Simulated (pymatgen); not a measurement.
# Reading strain from powder lines: CuO

CuO in the orthorhombic space group Pnma; a = 6.462 Å, b = 2.830 Å and c = 12.332 Å (computed by DFT). Kinematic patterns for Cu Kα₁ radiation (1.5406 Å), computed for this cell and for copies with all axes scaled by −2.0 % and +0.5 %.

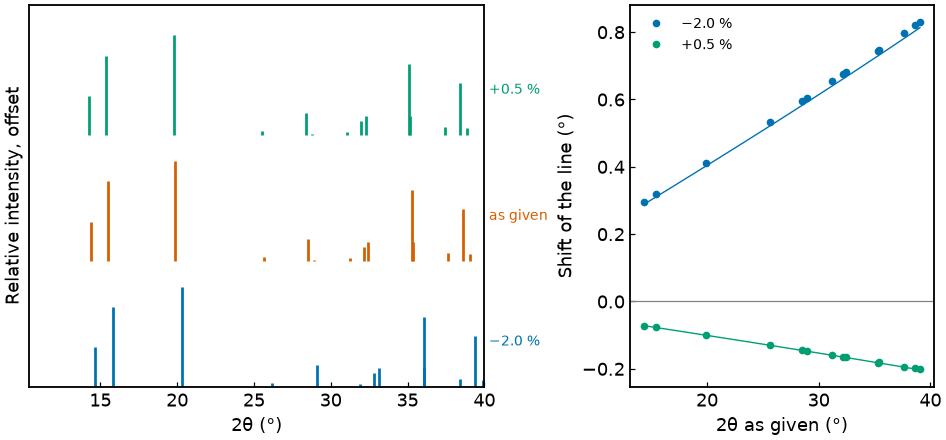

When every axis shrinks by 2.0 %, (002) at 14.35° moves by 0.29° and (105) at 39.06° by 0.83°. Differentiating Bragg's law gives Δ(2θ) = −2 tan θ · Δd/d (the curves on the right), so the same strain shifts lines at high angles most. That's why lattice constants are best taken from them. The structure is taken as given: this run doesn't tell whether it is the form that the compound takes at room conditions.

What the underlying runs cost (pymatgen, X-ray powder pattern, CuO): 3 runs, 2.6 to 2.7 s each, on 1 thread of Arm Neoverse N1, shared host.
